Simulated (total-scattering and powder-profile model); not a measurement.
# Preferred orientation in the powder pattern of ZnIn₂S₄

ZnIn₂S₄ (space group P3m1, No. 156); a = 3.924 Å and c = 12.664 Å (computed by DFT). The lines were simulated for Cu Kα₁ and Kα₂ radiation, once for crystallites that point in all directions alike and once for a sample with a preferred orientation. Lines that stand closer than their width are drawn as one, and each pattern is scaled to its own strongest.

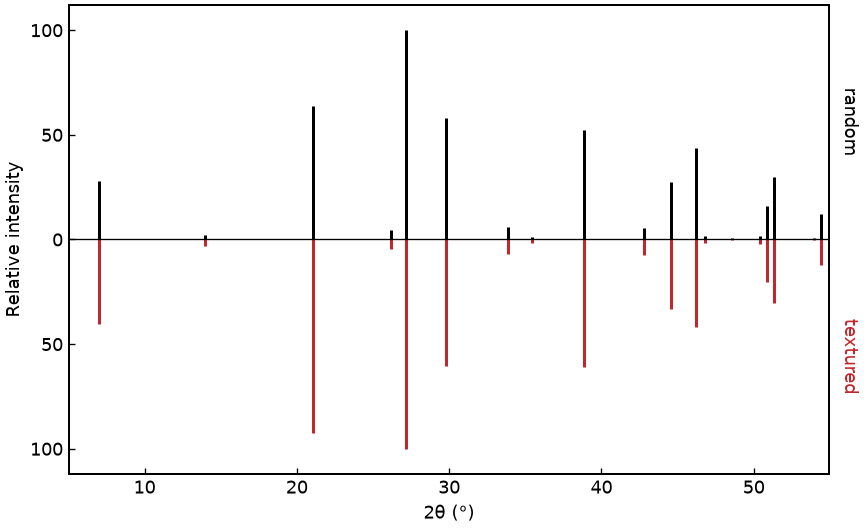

The clearest sign is the peak at 21.0°, (003): 64 % of the strongest in the random powder, 92 % in the textured one. The texture follows the March–Dollase function with parameter 1.2, over 1: crystallites lie mostly with (110) planes standing on the sample's surface, as needles do, and reflections of planes near to (110) lose. All lines stay in place. Only the intensities mislead, for instance when they are used to find atomic positions or phase fractions. The run says nothing on whether this crystal structure is the stable one.
